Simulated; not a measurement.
# How the atoms sit in PdS₂

PdS₂, orthorhombic, space group Pbca (No. 61), a = 5.501 Å, b = 5.576 Å and c = 7.520 Å. This is the relaxed structure, by PBE with D4 dispersion.

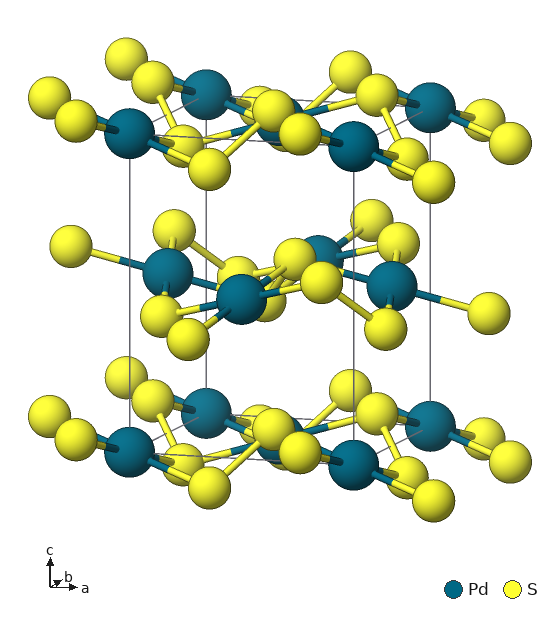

Thin lines mark the conventional cell. Atoms beyond the cell are drawn where they complete the neighbours of those inside.

## Questions

1. How many S atoms surround each Pd, and how are they arranged?
2. And seen from S: to which atoms is it bound?

## Answers

1. Four S, in a flat square, 2.33–2.34 Å away.
2. To two Pd and one S.

The run (cell relaxation, PBE+D4, PdS2, 12 atoms, k-mesh 6×6×4, cutoff 420 eV) took 14 s on 8 threads of AMD EPYC 9R45 (Zen 5), shared host.
